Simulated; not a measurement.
**CH5AlOSi: one molecule under many settings**

Aim: run CH5AlOSi under a spread of inputs, and see what each costs and gives.

Method: the settings change from run to run; program: unnamed code, Gaussian basis.

### 1 The relaxed structure

An earlier PBE0-D4 in a triple-zeta def2 set relaxation fixed the geometry.

9 atoms, charge 0, spin multiplicity 1.

Atoms are counted from 1 here; the program's logs count them from 0.

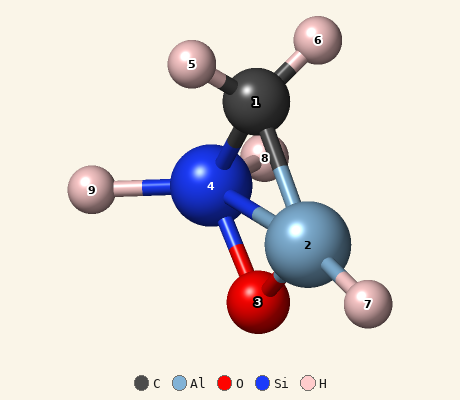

The geometry (carbon dark grey, aluminium light blue, oxygen red, silicon blue, hydrogen pink); atoms are numbered from 1 in the order of the file.

As a file:

```xyz
9
CH5AlOSi
C    -0.4609    0.8139   -0.4113
Al    1.4178    0.2299   -0.4788
O     1.0245   -1.1498    0.4895
Si   -0.5954   -0.7590    0.6162
H    -0.6699    1.7466    0.1170
H    -1.0140    0.8182   -1.3528
H     2.8335    0.6153   -1.0535
H    -1.4561   -1.8174    0.0224
H    -0.9911   -0.5437    2.0342
```

### 2 B2PLYP/cc-pVTZ-DK

Set apart from the defaults: finite nuclei, a point charge of 0.50 e beside it, high accuracy.

File in.yaml:

```yaml
crystal:
  periodic: [false, false, false]
  atoms:
    - {symbol: C, position_ang: [-0.460903, 0.813898, -0.411317]}
    - {symbol: Al, position_ang: [1.417776, 0.229880, -0.478760]}
    - {symbol: O, position_ang: [1.024506, -1.149828, 0.489455]}
    - {symbol: Si, position_ang: [-0.595428, -0.759008, 0.616235]}
    - {symbol: H, position_ang: [-0.669879, 1.746560, 0.116997]}
    - {symbol: H, position_ang: [-1.014004, 0.818162, -1.352806]}
    - {symbol: H, position_ang: [2.833515, 0.615254, -1.053505]}
    - {symbol: H, position_ang: [-1.456067, -1.817432, 0.022406]}
    - {symbol: H, position_ang: [-0.991116, -0.543686, 2.034194]}
basis:
  gaussian: {orbitals: cc-pVTZ-DK, nuclear_model: gaussian, point_charges: [{charge: 0.50, position_ang: [7.591, -0.278, -0.677]}]}
hamiltonian: {xc: {name: B2PLYP}}
accuracy: high
output: {forces: true}
```

Launch:

```console
$ dft run in.yaml --threads 2 --pin off --events-out ev --progress --plain --max-ram 4352MiB
```

What it wrote:

```text
Functional definition: B2PLYP
  name "B2PLYP"
  cite "Grimme, J. Chem. Phys. 124, 034108 (2006) doi:10.1063/1.2148954"
  cite "Becke, Phys. Rev. A 38, 3098 (1988) doi:10.1103/PhysRevA.38.3098"
  cite "Lee, Yang & Parr, Phys. Rev. B 37, 785 (1988) doi:10.1103/PhysRevB.37.785"
  parameter a = 0.53
  parameter c = 0.27
  exchange = (1 - a)*b88_x + a*exact_x
  correlation = (1 - c)*lyp_c + c*(mp2_os + mp2_ss)
3494 factors; integrals over basis functions are off by at most 3.6e-9 eV
mean field evaluation 1: about -17652.0941 eV, gradient 6.3e1 eV
mean field evaluation 2: about -17652.2444 eV, gradient 6.3e1 eV
mean field evaluation 4: about -17659.7134 eV, gradient 1.0e1 eV
mean field evaluation 8: about -17659.9307 eV, gradient 3.1e-1 eV
mean field evaluation 16: about -17659.9310 eV, gradient 6.4e-5 eV
mean field -17659.93098328 eV, -648.9904933043 hartree, gradient 9.1e-8 eV, S^2 0.000000; 0 other end points of the search recorded, 0 dependent functions left out
12 core orbitals not correlated: weight in the atoms' cores, before any rotation towards them, 1.000 or more for the frozen orbitals, at most 0.000 for the correlated occupied ones
reference -17659.93101197 eV, -648.9904943588 hartree; 11, 11 occupied and 175, 175 virtual orbitals, 3494 factors
second order -20.15365453 eV of doubles, -0.00000000 eV of singles
the calculation of the forces begins
Total energy: -17665.37249869 eV, -649.1904653074 hartree
Relativity: scalar
Atom 0 at    -0.460903     0.813898    -0.411317 Å, force    -0.069863     0.229238    -0.122083 eV/Å
Atom 1 at     1.417776     0.229880    -0.478760 Å, force     0.164310     0.285731    -0.243313 eV/Å
Atom 2 at     1.024506    -1.149828     0.489455 Å, force     0.450611    -0.275919     0.080967 eV/Å
Atom 3 at    -0.595428    -0.759008     0.616235 Å, force    -0.745227    -0.184001     0.281825 eV/Å
Atom 4 at    -0.669879     1.746560     0.116997 Å, force     0.013022    -0.091426    -0.059783 eV/Å
Atom 5 at    -1.014004     0.818162    -1.352806 Å, force     0.051822     0.006483     0.096058 eV/Å
Atom 6 at     2.833515     0.615254    -1.053505 Å, force     0.011388    -0.040335     0.039070 eV/Å
Atom 7 at    -1.456067    -1.817432     0.022406 Å, force     0.086838     0.089139     0.044963 eV/Å
Atom 8 at    -0.991116    -0.543686     2.034194 Å, force     0.048776    -0.014694    -0.118739 eV/Å
Dipole moment:    -0.115730     0.317781    -0.184539 e Å
```

Run time: 48 s. Hardware: 2 threads of Arm Neoverse V2, shared host; peak memory 1.1 GiB.

Largest force 0.818 eV/Å, dipole 1.85 D.

### 3 SVWN5/def2-TZVPP

Changes to in.yaml since step 2:

```diff
@@ -13,5 +13,3 @@
 basis:
-  gaussian: {orbitals: cc-pVTZ-DK, nuclear_model: gaussian, point_charges: [{charge: 0.50, position_ang: [7.591, -0.278, -0.677]}]}
-hamiltonian: {xc: {name: B2PLYP}}
-accuracy: high
-output: {forces: true}
+  gaussian: {orbitals: def2-TZVPP}
+hamiltonian: {xc: {name: SVWN5}}
```

Same command.

What it wrote:

```text
Functional definition: SVWN5
  name "SVWN5"
  cite "Dirac, Proc. Camb. Phil. Soc. 26, 376 (1930) doi:10.1017/S0305004100016108"
  cite "Slater, Phys. Rev. 81, 385 (1951) doi:10.1103/PhysRev.81.385"
  cite "Vosko, Wilk & Nusair, Can. J. Phys. 58, 1200 (1980) doi:10.1139/p80-159"
  exchange = slater_x
  correlation = vwn5_c
1183 factors; their error is unknown
mean field evaluation 1: about -17541.8009 eV, gradient 9.2e1 eV
mean field evaluation 2: about -17426.8485 eV, gradient 2.0e2 eV
mean field evaluation 4: about -17557.3698 eV, gradient 2.6e1 eV
mean field evaluation 8: about -17558.9602 eV, gradient 1.1e-1 eV
mean field evaluation 16: about -17558.9400 eV, gradient 9.3e-5 eV
mean field -17558.94003747 eV, -645.2791445000 hartree, gradient 1.8e-5 eV, S^2 0.000000; 0 other end points of the search recorded, 0 dependent functions left out
reference -17558.94008061 eV, -645.2791460853 hartree; 23, 23 occupied and 193, 193 virtual orbitals, 1183 factors
Total energy: -17558.94008061 eV, -645.2791460853 hartree
```

Run time: 1.4 s. Hardware: 2 threads of Arm Neoverse V2, shared host.

### 4 LC-wPBE/def2-TZVPP

This run has relativity set to scalar.

Changes to in.yaml since step 3:

```diff
@@ -14,2 +14,2 @@
   gaussian: {orbitals: def2-TZVPP}
-hamiltonian: {xc: {name: SVWN5}}
+hamiltonian: {xc: {name: LC-wPBE}, pseudopotentials: {relativity: scalar}}
```

Launched as before.

What it wrote:

```text
Functional definition: LC-wPBE
  name "LC-wPBE"
  cite "Vydrov & Scuseria, J. Chem. Phys. 125, 234109 (2006) doi:10.1063/1.2409292"
  cite "Heyd & Scuseria, J. Chem. Phys. 120, 7274 (2004) doi:10.1063/1.1668634"
  cite "Ernzerhof & Perdew, J. Chem. Phys. 109, 3313 (1998) doi:10.1063/1.476928"
  cite "Perdew, Burke & Ernzerhof, Phys. Rev. Lett. 77, 3865 (1996) doi:10.1103/PhysRevLett.77.3865"
  parent pbe
  parameter omega = 0.4/bohr
  exchange = pbe_x_sr(omega) + exact_x_lr(omega)
  correlation = pbe_c
1183 factors; their error is unknown
406 factors; integrals over basis functions are off by at most 3.4e-5 eV
mean field evaluation 1: about -17656.8261 eV, gradient 6.5e1 eV
mean field evaluation 2: about -17655.0474 eV, gradient 7.5e1 eV
mean field evaluation 4: about -17664.6886 eV, gradient 3.2e0 eV
mean field evaluation 8: about -17664.7162 eV, gradient 8.2e-2 eV
mean field evaluation 16: about -17664.6919 eV, gradient 3.9e-5 eV
mean field -17664.69187097 eV, -649.1654526998 hartree, gradient 3.9e-5 eV, S^2 0.000000; 0 other end points of the search recorded, 0 dependent functions left out
reference -17664.69187097 eV, -649.1654527001 hartree; 23, 23 occupied and 193, 193 virtual orbitals, 1183 factors
Total energy: -17664.69187097 eV, -649.1654527001 hartree
Relativity: scalar
```

Wall time 2.9 s (2 threads of Arm Neoverse V2, shared host).

### 5 B97/aug-cc-pVTZ

Options: charge +1, multiplicity 2, the search for lower states set to off.

Changes to in.yaml since step 4:

```diff
@@ -13,3 +13,7 @@
 basis:
-  gaussian: {orbitals: def2-TZVPP}
-hamiltonian: {xc: {name: LC-wPBE}, pseudopotentials: {relativity: scalar}}
+  gaussian: {orbitals: aug-cc-pVTZ}
+total_charge: 1
+magnetization: {spin_polarized: true, initial_magnetization: 1}
+hamiltonian: {xc: {name: B97}}
+scf: {lower_state_search: off}
+output: {forces: true}
```

Same command.

What it wrote:

```text
Functional definition: B97
  name "B97"
  cite "Becke, J. Chem. Phys. 107, 8554 (1997) doi:10.1063/1.475007"
  parameter cx = 0.1943
  parameter cx0 = 0.8094
  parameter cx1 = 0.5073
  parameter cx2 = 0.7481
  parameter css0 = 0.1737
  parameter css1 = 2.3487
  parameter css2 = -2.4868
  parameter cos0 = 0.9454
  parameter cos1 = 0.7471
  parameter cos2 = -4.5961
  exchange = spin_sum(e_x_unif_s*poly(b97_u_x, cx0, cx1, cx2)) + cx*exact_x
  correlation = spin_sum(e_c_pw_same_spin*poly(b97_u_same, css0, css1, css2))
      + integral(e_c_pw_opposite_spin*poly(b97_u_opposite, cos0, cos1, cos2))
these checks for a lower state are left out or cut short: stability, starts, cluster_reference, orbital_swaps, neighbouring_geometries, increment
1437 factors; their error is unknown
mean field evaluation 1: about -17602.4000 eV, gradient 8.1e1 eV
mean field evaluation 2: about -17361.9315 eV, gradient 1.8e2 eV
mean field evaluation 4: about -17619.4135 eV, gradient 5.0e1 eV
mean field evaluation 8: about -17631.2372 eV, gradient 5.1e-1 eV
mean field evaluation 16: about -17631.2802 eV, gradient 1.9e-3 eV
mean field -17631.28024266 eV, -647.9375980068 hartree, gradient 3.6e-6 eV, S^2 0.756690; 0 other end points of the search recorded, 0 dependent functions left out
the calculation of the forces begins
reference -17631.28027492 eV, -647.9375991922 hartree; 23, 22 occupied and 284, 285 virtual orbitals, 1437 factors
Total energy: -17631.28027492 eV, -647.9375991922 hartree
Atom 0 at    -0.460903     0.813898    -0.411317 Å, force    -2.306384     1.905950    -0.664952 eV/Å
Atom 1 at     1.417776     0.229880    -0.478760 Å, force     1.785814    -1.569088     0.580993 eV/Å
Atom 2 at     1.024506    -1.149828     0.489455 Å, force    -0.003576     0.465999    -0.296153 eV/Å
Atom 3 at    -0.595428    -0.759008     0.616235 Å, force     0.566823    -2.506242     1.449033 eV/Å
Atom 4 at    -0.669879     1.746560     0.116997 Å, force     0.133234     0.223931    -0.112893 eV/Å
Atom 5 at    -1.014004     0.818162    -1.352806 Å, force     0.112812     0.169634    -0.196511 eV/Å
Atom 6 at     2.833515     0.615254    -1.053505 Å, force    -0.179064     0.371845    -0.194452 eV/Å
Atom 7 at    -1.456067    -1.817432     0.022406 Å, force    -0.084327     0.386051    -0.411840 eV/Å
Atom 8 at    -0.991116    -0.543686     2.034194 Å, force    -0.025331     0.551921    -0.153225 eV/Å
Dipole moment:    -0.114074     0.783772    -0.470529 e Å
Checks for a lower state left out: stability, starts, cluster_reference, orbital_swaps, neighbouring_geometries, increment
```

Wall time 24 s (2 threads of Arm Neoverse V2, shared host); peak memory 1.2 GiB.

Largest force 3.065 eV/Å, ⟨S²⟩ 0.757.

### 6 r2SCAN/cc-pVTZ

Options: atoms shaken by 0.15 Å, D3(BJ) with three-body dispersion, relativity set to none, the search for lower states set to off.

File in.yaml:

```yaml
crystal:
  periodic: [false, false, false]
  atoms:
    - {symbol: C, position_ang: [-0.295565, 0.677498, -0.643736]}
    - {symbol: Al, position_ang: [1.395851, -0.211720, -0.276073]}
    - {symbol: O, position_ang: [0.819725, -1.074369, 0.434954]}
    - {symbol: Si, position_ang: [-0.638696, -0.908335, 0.377178]}
    - {symbol: H, position_ang: [-0.690453, 1.802850, 0.455025]}
    - {symbol: H, position_ang: [-0.634751, 0.817920, -1.180906]}
    - {symbol: H, position_ang: [3.028362, 0.878951, -1.005727]}
    - {symbol: H, position_ang: [-1.779612, -2.066906, 0.090803]}
    - {symbol: H, position_ang: [-0.995094, -0.895627, 1.859749]}
basis:
  gaussian: {orbitals: cc-pVTZ}
hamiltonian: {xc: {name: r2SCAN}, dispersion: d3bjatm, pseudopotentials: {relativity: none}}
scf: {lower_state_search: off}
output: {forces: true}
```

The command is unchanged.

What it wrote:

```text
Functional definition: r2SCAN
  name "r2SCAN"
  cite "Furness, Kaplan, Ning, Perdew & Sun, J. Phys. Chem. Lett. 11, 8208 (2020) doi:10.1021/acs.jpclett.0c02405"
  cite "Furness, Kaplan, Ning, Perdew & Sun, J. Phys. Chem. Lett. 11, 9248 (2020) doi:10.1021/acs.jpclett.0c03077"
  parent r2scan
  parameter k0 = 0.174
  parameter k1 = 0.065
  parameter a1 = 4.9479
  exchange = r2scan_x(k0 = k0, k1 = k1, a1 = a1)
  correlation = r2scan_c
these checks for a lower state are left out or cut short: stability, starts, cluster_reference, orbital_swaps, neighbouring_geometries, increment
1179 factors; their error is unknown
mean field evaluation 1: about -17595.3574 eV, gradient 1.1e2 eV
mean field evaluation 2: about -17509.6325 eV, gradient 1.9e2 eV
mean field evaluation 4: about -17619.1041 eV, gradient 1.9e1 eV
mean field evaluation 8: about -17620.3219 eV, gradient 1.6e-1 eV
mean field evaluation 16: about -17620.2878 eV, gradient 7.5e-4 eV
mean field -17620.28782537 eV, -647.5336341223 hartree, gradient 2.7e-6 eV, S^2 0.000000; 0 other end points of the search recorded, 0 dependent functions left out
the calculation of the forces begins
reference -17620.28783939 eV, -647.5336346377 hartree; 23, 23 occupied and 175, 175 virtual orbitals, 1179 factors
Total energy: -17620.34693576 eV, -647.5358063891 hartree
Atom 0 at    -0.295565     0.677498    -0.643736 Å, force    31.016098   -12.311648    55.611876 eV/Å
Atom 1 at     1.395851    -0.211720    -0.276073 Å, force    22.710508    33.205473   -26.011088 eV/Å
Atom 2 at     0.819725    -1.074369     0.434954 Å, force    -9.033907   -33.074949    24.632884 eV/Å
Atom 3 at    -0.638696    -0.908335     0.377178 Å, force   -12.429085     0.569473     1.620696 eV/Å
Atom 4 at    -0.690453     1.802850     0.455025 Å, force     1.257676    -2.975057    -3.006900 eV/Å
Atom 5 at    -0.634751     0.817920    -1.180906 Å, force   -33.473348    14.697628   -52.943662 eV/Å
Atom 6 at     3.028362     0.878951    -1.005727 Å, force    -1.630834    -1.815710     1.077570 eV/Å
Atom 7 at    -1.779612    -2.066906     0.090803 Å, force     1.718575     1.041418    -0.582860 eV/Å
Atom 8 at    -0.995094    -0.895627     1.859749 Å, force    -0.135682     0.663371    -0.398516 eV/Å
Dipole moment:     0.066980    -0.248238    -0.044678 e Å
Checks for a lower state left out: stability, starts, cluster_reference, orbital_swaps, neighbouring_geometries, increment
```

Wall time 4.2 s (2 threads of Arm Neoverse V2, shared host).

Largest force 64.856 eV/Å, dipole 1.25 D.

(Continued in part 2 of 2.)
